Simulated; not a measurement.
# Counting the atoms in a cell of CsI

CsI, cubic, space group Pm3̄m (No. 221), with a = 4.507 Å. The picture shows the structure after relaxing cell and atoms with PBEsol.

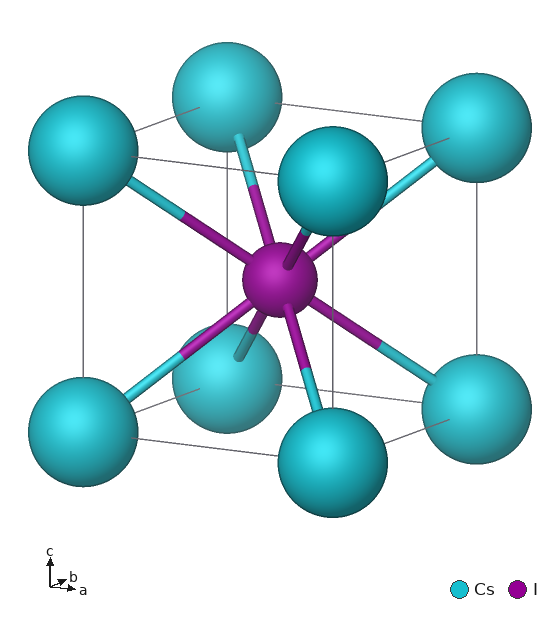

An atom on a face belongs half to this cell, one on an edge a quarter and one at a corner an eighth, since the neighbouring cells share it. That gives:

```
element        place  drawn  share of each  atoms
     Cs  at a corner      8            1/8      1
      I       inside      1              1      1
```

So the cell holds 1 Cs and 1 I, which is one formula unit of CsI.

Its volume is 91.56 Å³ and the atoms in it weigh 259.81 u, so the density is 259.81 × 1.6605 / 91.56 = 4.71 g/cm³.

Run time: 5.6 s on 4 threads of Intel Xeon 6975P-C (Granite Rapids), shared host (cell relaxation, PBEsol, CsI, 2 atoms, k-mesh 6×6×6, cutoff 420 eV).
